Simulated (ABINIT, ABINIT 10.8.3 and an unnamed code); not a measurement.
# Do two plane-wave codes agree on CsCdCl3 (Pm-3m)?

At matched settings, how closely do two programs agree for CsCdCl3 (Pm-3m)?

Main program and level: ABINIT 10.8.3 and the unnamed code; LDA and many-body steps on it, plane waves.

The database entry behind the starting cell is an old determination (1928), so it need not match the best structure at ambient conditions.

### Step 1. The starting structure

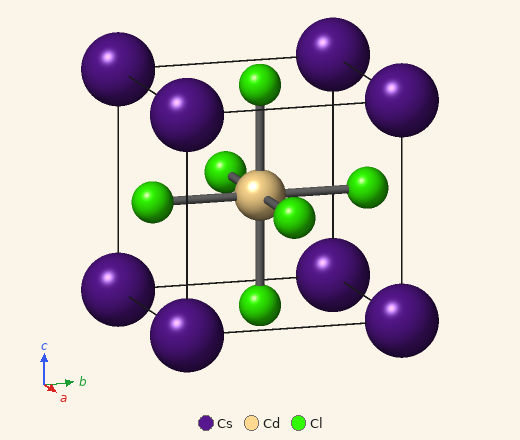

The starting structure, seen slightly off an axis (caesium purple, cadmium orange, chlorine green). Some periodic images of atoms are drawn too.

The cell and positions come from the Crystallography Open Database and are kept as given unless a step says otherwise. Spin-orbit coupling is left out unless a step names it.

### Step 2. Empty states on the mesh, 2×2×2 mesh, 488 bands

This step: ABINIT 10.8.3; DFT, LDA, plane waves, norm-conserving pseudopotentials.

The sums over transitions need many empty states on a uniform mesh; this step solves for them.

run.abi reads:

```
acell 3*1.0 Angstrom
rprim 
  5.200000000000 0.000000000000 0.000000000000
  0.000000000000 5.200000000000 0.000000000000
  0.000000000000 0.000000000000 5.200000000000
ntypat 3
znucl 55 48 17
natom 5
typat 1 2 3 3 3
xred 
  0.000000000000 0.000000000000 0.000000000000
  0.500000000000 0.500000000000 0.500000000000
  0.000000000000 0.500000000000 0.500000000000
  0.500000000000 0.000000000000 0.500000000000
  0.500000000000 0.500000000000 0.000000000000
pp_dirpath "pseudos"
pseudos "Cs.upf, Cd.upf, Cl.upf"
ecut 47
ngkpt 2 2 2
nshiftk 1
shiftk 0 0 0
kptopt 1
chksymbreak 0
iscf -2
irdden 1
istwfk *1
nband 488
nbdbuf 44
tolwfr 1e-09
nstep 60
prtvol 0
indata_prefix "in"
outdata_prefix "out"
tmpdata_prefix "tmp"
```

Launch:

```bash
OMP_NUM_THREADS=1 mpirun -n 4 abinit run.abi > log
```

Numbers of over 12 decimals in the logs are rounded to 6 here.

The program printed:

```text
.Version 10.8.3 of ABINIT. v10.8.2 released Aug 2026.

 Symmetries : space group Pm -3 m (#221); Bravais cP (primitive cubic)
[... echo of the input left out ...]
== DATASET  1 ==================================================================
-   mpi_nproc: 4, omp_nthreads: 1 (-1 if OMP is not activated)

--- !DatasetInfo
iteration_state: {dtset: 1, }
dimensions: {natom: 5, nkpt: 4, mband: 488, nsppol: 1, nspinor: 1, nspden: 1, mpw: 14604, }
cutoff_energies: {ecut:  47.0, pawecutdg:  -1.0, }
[...]
4.37569    4.37570    4.37649    4.37649    4.37650    4.39096    4.41501    4.41503
   4.41507    4.41759    4.41774    4.43693    4.43701    4.43728    4.44519    4.52520
 prteigrs : prtvol=0 or 1, do not print more k-points.

== END DATASET(S) ==============================================================
================================================================================

 -outvars: echo values of variables after computation  --------
            nband         488
             nkpt           4
          spgroup         221
 [... the other variables as echoed above ...]

 Calculation completed.
```

Numbers from this step:

| Property | Result |
| --- | --- |
| gap | 1.511 eV |
| k of the valence top | 0.5, 0.5, 0.5 |
| k of the conduction bottom | 0, 0, 0 |
| least direct gap | 2.094 eV |
| k points computed | 4 |
| lowest point of the top converged band, above the valence top | 111.0061 eV |

On this mesh the gap is 1.511 eV.

The density comes from a self-consistent run that is not shown.

### Step 3. Screening, 2×2×2 mesh, 196 bands, screening to 141.5 eV

The RPA dielectric matrix is built and inverted for each q.

This step: RPA screening on LDA, plane waves, norm-conserving pseudopotentials.

Changes to run.abi since step 2:

```diff
@@ -23,10 +23,11 @@
 chksymbreak 0
-iscf -2
-irdden 1
 istwfk *1
-nband 488
-nbdbuf 44
-tolwfr 1e-09
-nstep 60
-prtvol 0
+occopt 1
+irdwfk 1
+optdriver 3
+nband 196
+ecuteps 5.2
+inclvkb 2
+awtr 1
+symchi 1
 indata_prefix "in"
```

The program printed:

```text
.Version 10.8.3 of ABINIT. v10.8.2 released Aug 2026.

 Symmetries : space group Pm -3 m (#221); Bravais cP (primitive cubic)
[... echo of the input left out ...]
== DATASET  1 ==================================================================
-   mpi_nproc: 4, omp_nthreads: 1 (-1 if OMP is not activated)

--- !DatasetInfo
iteration_state: {dtset: 1, }
dimensions: {natom: 5, nkpt: 4, mband: 196, nsppol: 1, nspinor: 1, nspden: 1, mpw: 14604, }
cutoff_energies: {ecut:  47.0, pawecutdg:  -1.0, }
electrons: {nelect:   5.00000000E+01, charge:   0.00000000E+00, occopt:   1.00000000E+00, tsmear:   1.00000000E-02, }

 SCREENING: Calculation of the susceptibility and dielectric matrices

 Based on a program developped by R.W. Godby, V. Olevano, G. Onida, and L. Reining.
 Incorporated in ABINIT by V. Olevano, G.-M. Rignanese, and M. Torrent.
.Using double precision arithmetic ; gwpc =  8

[... cell and pseudopotentials left out ...]
--------------------------------------------------------------------------------

 ==== K-mesh for the wavefunctions ====
 Number of points in the irreducible wedge :     4
[... list of points left out ...]
 Together with 48 symmetry operations and time-reversal symmetry
 yields     8 points in the full Brillouin Zone.

 ==== Q-mesh for the screening function ====
 Number of points in the irreducible wedge :     4
[... list of points left out ...]
 Together with 48 symmetry operations and time-reversal symmetry
 yields     8 points in the full Brillouin Zone.

 setmesh: FFT mesh size selected  =    45x   45x   45
          total number of points  =        91125

 vcoul_init : cutoff-mode = AUXILIARY_FUNCTION
 q-points for optical limit:   1
     1)      0.000010    0.000020    0.000030

- screening: taking advantage of time-reversal symmetry
- Maximum band index for partially occupied states nbvw = 25
- Remaining bands to be divided among processors   nbcw = 171
- Number of bands treated by each node ~42

 Number of electrons calculated from density =   50.0000; Expected =   50.0000
 average of density, n =  0.052694
 r_s =    1.6547
 omega_plasma =   22.1430 [eV]

 calculating chi0 at frequencies [eV] :
  1    0.000000E+00    0.000000E+00
  2    0.000000E+00    2.214304E+01

--------------------------------------------------------------------------------
  q-point number  1        q = ( 0.000000, 0.000000, 0.000000) [r.l.u.]
--------------------------------------------------------------------------------
[... chi0 elements left out ...]
 For q-point:  0.000010 0.000020 0.000030
  dielectric constant =   4.5388
  dielectric constant without local fields =   5.0021

  Average fulfillment of the sum rule on Im[epsilon] for q-point    1 :     64.36  [%]
[... wings left out ...]
  q-point number  2        q = ( 0.500000, 0.000000, 0.000000) [r.l.u.]
--------------------------------------------------------------------------------
[... chi0 elements left out ...]
  Average fulfillment of the sum rule on Im[epsilon] for q-point    2 :     69.93  [%]

 [... 2 further q-points ...]
```

This step gave:

```
ε∞ with local fields, on this mesh, along the program's q direction : 4.539
the same without local fields                                       : 5.002
plasma frequency                                                    : 22.14 eV
plane waves in the screening matrix                                 : 515
```

Local fields lower ε∞ by 9 %. On a Γ-centred mesh this coarse the value itself is usually too large, while a short band sum pulls it down.

### Step 4. ABINIT, norm-conserving, Godby-Needs plasmon pole

The self-energy is evaluated for the states that the input lists, and the levels follow from it, in one-shot runs by the linearised quasiparticle equation.

This step: G0W0 on LDA, plane waves, norm-conserving pseudopotentials.

Changes to run.abi since step 3:

```diff
@@ -26,8 +26,17 @@
 irdwfk 1
-optdriver 3
+optdriver 4
 nband 196
+gwcalctyp 0
+ecutsigx 47
+symsigma 1
+nkptgw 2
+kptgw 
+  0.5000000000 0.5000000000 0.5000000000
+  0.0000000000 0.0000000000 0.0000000000
+bdgw 
+  24 28
+  23 27
 ecuteps 5.2
-inclvkb 2
-awtr 1
-symchi 1
+irdscr 1
+ppmodel 1
 indata_prefix "in"
```

The program printed:

```text
.Version 10.8.3 of ABINIT. v10.8.2 released Aug 2026.

 Symmetries : space group Pm -3 m (#221); Bravais cP (primitive cubic)
[... echo of the input left out ...]
== DATASET  1 ==================================================================
-   mpi_nproc: 4, omp_nthreads: 1 (-1 if OMP is not activated)

--- !DatasetInfo
iteration_state: {dtset: 1, }
dimensions: {natom: 5, nkpt: 4, mband: 196, nsppol: 1, nspinor: 1, nspden: 1, mpw: 14604, }
cutoff_energies: {ecut:  47.0, pawecutdg:  -1.0, }
electrons: {nelect:   5.00000000E+01, charge:   0.00000000E+00, occopt:   1.00000000E+00, tsmear:   1.00000000E-02, }

 SIGMA: Calculation of the GW corrections

 Based on a program developped by R.W. Godby, V. Olevano, G. Onida, and L. Reining.
 Incorporated in ABINIT by V. Olevano, G.-M. Rignanese, and M. Torrent.
.Using double precision arithmetic ; gwpc =  8

[... cell and pseudopotentials left out ...]
--------------------------------------------------------------------------------

 ==== K-mesh for the wavefunctions ====
 Number of points in the irreducible wedge :     4
[... list of points left out ...]
 Together with 48 symmetry operations and time-reversal symmetry
 yields     8 points in the full Brillouin Zone.

 ==== Q-mesh for screening function ====
 Number of points in the irreducible wedge :     4
[... list of points left out ...]
 Together with 48 symmetry operations and time-reversal symmetry
 yields     8 points in the full Brillouin Zone.

 vcoul_init : cutoff-mode = AUXILIARY_FUNCTION
 q-points for optical limit:   1
     1)      0.000010    0.000020    0.000030
 setmesh: FFT mesh size selected  =    64x   64x   64
          total number of points  =       262144

 Number of electrons calculated from density =   50.0000; Expected =   50.0000
 average of density, n =  0.052694
 r_s =    1.6547
 omega_plasma =   22.1430 [eV]

 === KS Band Gaps ===
  >>>> For spin  1
   Minimum direct gap =   2.0937 [eV], located at k-point      :   0.0000  0.0000  0.0000
   Fundamental gap    =   1.5109 [eV], Top of valence bands at :   0.5000  0.5000  0.5000
                                       Bottom of conduction at :   0.0000  0.0000  0.0000
 SIGMA fundamental parameters:
 PLASMON POLE MODEL  1
 number of plane-waves for SigmaX                14531
 number of plane-waves for SigmaC and W            515
 number of plane-waves for wavefunctions         14531
 number of bands                                   196
 number of independent spin polarizations            1
 number of spinorial components                      1
 number of k-points in IBZ                           4
 number of q-points in IBZ                           4
 number of symmetry operations                      48
 number of k-points in BZ                            8
 number of q-points in BZ                            8
 number of frequencies for dSigma/dE                 9
 frequency step for dSigma/dE [eV]                0.25
 number of omega for Sigma on real axis              0
 max omega for Sigma on real axis  [eV]           0.00
 zcut for avoiding poles [eV]                     0.10

 EPSILON^-1 parameters (SCR file):
 dimension of the eps^-1 matrix on file            515
 dimension of the eps^-1 matrix used               515
 number of plane-waves for wavefunctions         14531
 number of bands                                   196
 number of q-points in IBZ                           4
 number of frequencies                               2
 number of real frequencies                          1
 number of imag frequencies                          1

 matrix elements of self-energy operator (all in [eV])

 Perturbative Calculation

--- !SelfEnergy_ee
iteration_state: {dtset: 1, }
kpoint     : [   0.500,    0.500,    0.500, ]
spin       : 1
KS_gap     :    5.653
QP_gap     :    7.608
Delta_QP_KS:    1.955
data: !SigmaeeData |
     Band     E0 <VxcDFT>   SigX SigC(E0)      Z dSigC/dE  Sig(E)    E-E0       E
       24   1.681 -17.254 -21.080   2.799   0.792  -0.263 -18.068  -0.814   0.867
       25   1.681 -17.254 -21.080   2.799   0.792  -0.263 -18.068  -0.814   0.867
       26   7.334  -9.931  -5.011  -3.553   0.834  -0.199  -8.790   1.141   8.475
       27   7.334  -9.931  -5.011  -3.553   0.834  -0.199  -8.790   1.141   8.475
       28   7.334  -9.931  -5.011  -3.553   0.834  -0.199  -8.790   1.141   8.475

--- !SelfEnergy_ee
iteration_state: {dtset: 1, }
kpoint     : [   0.000,    0.000,    0.000, ]
spin       : 1
KS_gap     :    2.094
QP_gap     :    4.557
Delta_QP_KS:    2.463
data: !SigmaeeData |
     Band     E0 <VxcDFT>   SigX SigC(E0)      Z dSigC/dE  Sig(E)    E-E0       E
       23   1.098 -14.307 -18.491   2.796   0.786  -0.272 -15.397  -1.091   0.007
       24   1.098 -14.307 -18.491   2.796   0.786  -0.272 -15.397  -1.091   0.007
       25   1.098 -14.307 -18.491   2.796   0.786  -0.272 -15.397  -1.091   0.007
       26   3.192 -13.086  -8.162  -3.257   0.823  -0.215 -11.714   1.372   4.564
       27   7.246  -7.982  -3.357  -3.493   0.847  -0.180  -7.023   0.959   8.205

== END DATASET(S) ==============================================================
================================================================================

 -outvars: echo values of variables after computation  --------
           etotal      0.0000000000E+00
            nband         196
             nkpt           4
          spgroup         221
 [... the other variables as echoed above ...]

 Calculation completed.
```

Numbers from this step:

* G0W0 gap on the points computed: 3.697 eV
* starting gap on the mesh: 1.511 eV
* k of the valence top: 0.5, 0.5, 0.5
* k of the conduction bottom: 0, 0, 0
* Z at the valence top: 0.792
* Z at the conduction bottom: 0.823
* least direct G0W0 gap on the computed points: 4.557 eV

The gap on the mesh goes from 1.51 eV to 3.70 eV, a correction of +2.19 eV.

### Step 5. The unnamed code, norm-conserving, Godby-Needs plasmon pole

This step: unnamed code; G0W0 on LDA, plane waves, norm-conserving pseudopotentials.

G0W0 replaces the xc potential by the self-energy, built once from these orbitals. Only a window of levels is corrected, while the sums run over the empty bands that the input names.

input.yaml reads:

```yaml
crystal:
  lattice:
    - [5.2, 0.0, 0.0]
    - [0.0, 5.2, 0.0]
    - [0.0, 0.0, 5.2]
  atoms:
    - { symbol: Cs, position: [0.0, 0.0, 0.0] }
    - { symbol: Cd, position: [0.5, 0.5, 0.5] }
    - { symbol: Cl, position: [0.0, 0.5, 0.5] }
    - { symbol: Cl, position: [0.5, 0.0, 0.5] }
    - { symbol: Cl, position: [0.5, 0.5, 0.0] }
kpoints:
  mp_grid: { grid: [2, 2, 2] }
hamiltonian:
  xc: lda
  pseudopotentials: { kind: nc, accuracy: standard }
scf:
  occupations: { method: fixed }
gw:
  n_empty_bands: 171
  ecut_chi: 141.5
  qp_bands: [v2, c2]
  qp_kpoints: [[0.5, 0.5, 0.5], [0.0, 0.0, 0.0]]
  screening: { model: godby_needs }
  pair_densities: pseudo
  plasmon_pole_fit_frequency: 22.143
basis:
  ecutwfc: 1278.94
```

Launch:

```bash
dft run input.yaml --threads 4 --pin off --max-ram 14745MiB --backend cpu --events-out ev --progress --plain --runs-dir out
```

The program printed:

```text
Warning: basis.ecutwfc = 1278.94 eV is below the records' recommended 1387.780699 eV, and the density's cutoff is lower with it unless basis.ecutrho_ratio is high enough to keep the records' density cutoff: compare with a run at a higher cutoff
Engine: dft, x86_64-unknown-linux-gnu
Pseudopotentials: kind: nc
Pseudopotential: Cs, nc, valence charge 9, recommended cutoff 653.07327 eV (normal), Cs.nc.paw (PseudoDojo's, or run here from an input of PseudoDojo's; its table is named by hamiltonian.pseudopotentials.accuracy)
Pseudopotential: Cd, nc, valence charge 20, recommended cutoff 1387.780699 eV (normal), Cd.nc.paw (PseudoDojo's, or run here from an input of PseudoDojo's; its table is named by hamiltonian.pseudopotentials.accuracy)
Pseudopotential: Cl, nc, valence charge 7, recommended cutoff 761.918815 eV (normal), Cl.nc.paw (PseudoDojo's, or run here from an input of PseudoDojo's; its table is named by hamiltonian.pseudopotentials.accuracy)
Functional definition: SPW92
  exchange = slater_x
  correlation = pw_c
Crystal: 5 atoms, lattice volume = 140.608 Å³
Basis set: ecut = 1278.94 eV, 14531 PW (Γ)
Bands: 30, of which v1, the nominal top of the filled ones, is band 25 counted from 1 (24 counted from 0)
Symmetry: 48 space group operations
Space group: Pm-3m (ITA 221), of the structure as read, at distance tolerance 5.2e-5 Å
k-points: 4 of 8
Non-local potential: Cs, projectors of the file, l = 0: 2, l = 1: 2, l = 2: 2, l = 3: 2
Non-local potential: Cd, projectors of the file, l = 0: 2, l = 1: 2, l = 2: 2
Non-local potential: Cl, projectors of the file, l = 0: 2, l = 1: 2, l = 2: 2
Initial density: superposition of atomic densities (chi_scale 0.1, normalization cell, long waves kept (reshape's long-wave potential 0.00 eV rms))
Initial wavefunctions: pseudopotential atomic-orbital guess
Functional: x = slater, c = lda
SCF iter   1: F=—  HF=-6755.974578 eV  |F-HF|=—  |Δ(HF+E_count)|=         —  Δρ=5.86e-2  dr2=5.34e0  ethr=3.10e-3  ⟨swp⟩=6.8  Hψ=532  notcnv=0  defer=8
preconditioner: auto → Resta (q_TF=auto, 2.296 Å⁻¹)  ε∞=3.8  [insulator: Δε(μ)=0.915 eV  Ē_g=11.888 eV  n_scr=26 (ndim 8)  ℏωp=19.8 eV  f_vac=0.010  ε∞_Penn≈3.8]
SCF iter   2: F=—  HF=-6754.123156 eV  |F-HF|=—  |Δ(HF+E_count)|=    1.85e0  Δρ=1.48e-2  dr2=6.49e-1  ethr=3.10e-3  ⟨swp⟩=3.5  Hψ=282  notcnv=0  defer=7
SCF iter   3: F=—  HF=-6753.855794 eV  |F-HF|=—  |Δ(HF+E_count)|=   2.67e-1  Δρ=5.66e-3  dr2=1.29e-1  ethr=1.30e-3  ⟨swp⟩=3.5  Hψ=217  notcnv=0  defer=10
SCF iter   4: F=—  HF=-6753.788887 eV  |F-HF|=—  |Δ(HF+E_count)|=   6.69e-2  Δρ=1.58e-3  dr2=6.54e-3  ethr=2.59e-4  ⟨swp⟩=4.2  Hψ=224  notcnv=0  defer=12
SCF iter   5: F=—  HF=-6753.786797 eV  |F-HF|=—  |Δ(HF+E_count)|=   2.09e-3  Δρ=4.81e-4  dr2=2.85e-4  ethr=1.31e-5  ⟨swp⟩=4.2  Hψ=229  notcnv=0  defer=11
SCF iter   6: F=—  HF=-6753.786792 eV  |F-HF|=—  |Δ(HF+E_count)|=   5.26e-6  Δρ=6.39e-5  dr2=4.32e-6  ethr=5.69e-7  ⟨swp⟩=2.2  Hψ=212  notcnv=0  defer=10
SCF iter   7: F=—  HF=-6753.786797 eV  |F-HF|=—  |Δ(HF+E_count)|=   5.04e-6  Δρ=9.81e-6  dr2=1.25e-7  ethr=8.64e-9  ⟨swp⟩=2.5  Hψ=225  notcnv=0  defer=10
SCF iter   8: F=-6753.786797 eV  HF=-6753.786797 eV  |F-HF|=1.38e-9  |Δ(HF+E_count)|=   4.86e-8  Δρ=2.25e-6  dr2=4.93e-9  ethr=2.00e-10  ⟨swp⟩=14.2  Hψ=700  notcnv=0
SCF 1 converged in 8 iterations: F = -6753.786797 eV  dr2 = 4.93e-9
NSCF: frozen V_eff on 4 k-points
G₀W₀ screening: q 1/4
[... further progress lines ...]
SCF converged after 8 iterations
Free energy (F): -6753.786797 eV
Harris-Foulkes:  -6753.786797 eV  (|F-HF|=1.38e-9)
Internal energy: -6753.786797 eV  (E = F + TS)
E sigma→0 (E₀):  -6753.786797 eV
Fermi energy:    3.750167 eV
--- Per-component energies (eV) ---
  E_band       = -627.817095
  E_kinetic    = 2268.773620
  E_local      = -7094.561422  (includes V_loc(G=0)·N_el)
  E_nonlocal   = 378.439718
  E_hartree    = 2421.050790
  E_xc         = -1207.112122
  E_vxc        = -1022.574507  (∫ρ·V_xc dr)
  E_ewald      = -3520.377381
  E_smearing   = -0.000000  (= −TS)
  E_closure    = 0.000000  (closes the sum)
  Σ components = -6753.786797   (vs F -6753.786797, Δ=0.00e0)
--- Band table (eV) ---
  k-point 0: bands = [... 21 lower, 2.8440, 3.1722, 3.1722, 3.1722, 5.2415, 9.3064, 9.6409, 9.6409, ... 1 higher]
  k-point 1: bands = [... 21 lower, 2.8495, 2.8495, 2.9029, 2.9029, 7.9902, 10.6684, 10.9773, 11.4857, ... 1 higher]
  k-point 2: bands = [... 21 lower, 2.6904, 2.6904, 3.4698, 3.7410, 9.7730, 10.7589, 10.7589, 11.4066, ... 1 higher]
  k-point 3: bands = [... 21 lower, 3.4886, 3.4886, 3.7502, 3.7502, 9.3916, 9.3916, 9.3916, 10.9953, ... 1 higher]
--- G₀W₀: ω_p = 22.1430 eV, 8 q-points, 171 empty bands' worth ---
  eigenvalues of the whole cell's RPA ε∞ on this k-mesh (on a slab, of 1 + 4πα/V) = 4.4538, 4.4538, 4.4538; static W/v taken at q = 0 is 0.224526
  GN-PPA: 653266/2352565 pairs with Re ω̃² < 0 across q-mesh
  bands read: the sum over 196 bands ends inside a degenerate multiplet in 2 slots, whose members it reads at an even weight; the widest, k=2: bands 196 to 197 (counted from 1) at 1/2 each
    ik  band        ε_KS         Σx   Σc(E_QP)       V_xc       Z   E_QP_lin       E_QP  E_QP is
     0    24      3.1722   -18.8746     3.3088   -14.3015  0.7798     1.8945     1.9079  root
     0    25      3.1722   -18.8746     3.3088   -14.3015  0.7798     1.8945     1.9079  root
     0    26      5.2415    -8.1755    -3.6977   -13.0930  0.8189     6.4688     6.4612  root
     0    27      9.3064    -3.3585    -3.8014    -7.9831  0.8414    10.1347    10.1296  root
     3    24      3.7502   -21.4440     3.2195   -17.2316  0.7859     2.7502     2.7573  root
     3    25      3.7502   -21.4440     3.2195   -17.2316  0.7859     2.7502     2.7573  root
     3    26      9.3916    -5.0180    -3.9150    -9.9377  0.8290    10.4032    10.3963  root
     3    27      9.3916    -5.0180    -3.9150    -9.9377  0.8290    10.4032    10.3963  root
```

The job ended after 11 s (4 threads; peak memory 1.8 GiB; 41 s of CPU time).

Reading the cycles: dr2 is the Hartree energy of the density residual (eV), the measure of convergence; HF is the Harris–Foulkes estimate of the energy, which meets the free energy F at convergence.

This step gave:

```yaml
g0w0_gap_on_the_points_computed: 3.704 eV
starting_gap_on_the_mesh: 1.491 eV
z_at_the_valence_top: 0.7859
z_at_the_conduction_bottom: 0.8189
k_of_the_valence_top: -0.5, -0.5, -0.5
k_of_the_conduction_bottom: 0, 0, 0
gap_by_the_linearised_equation: 3.719 eV
```

Against G0W0 in ABINIT (2×2×2 mesh, 196 bands, screening to 141.5 eV, Godby-Needs plasmon pole), the gap moves by +0.007 eV.

[end of part 1 of 2]

[Paths, hosts, dates, memory and timing lines, banners, echoed tables and standing remarks are left out of the program output.]

[Logs are printed without paths, hosts, clocks, repeated set-up lines and the standing remarks that a program may print on its own settings, such as how far it seeks lower states.]

[Runs of the session that timed out or met a known fault of the program may be left out.]

[Hosts, paths, dates, database ids (printed as entryN), source tags and the programs' standing remarks are cut or masked in the printed files.]

[G0W0 gaps are taken among the corrected bands and points alone; a level outside them can change the order at an edge.]

[Where the unnamed code stands beside ABINIT at settings called matched, ABINIT's density can come from a denser mesh and the files from another edition; pairs whose starting gaps differed by over 0.03 eV were left out, so agreement reads better than it is.]
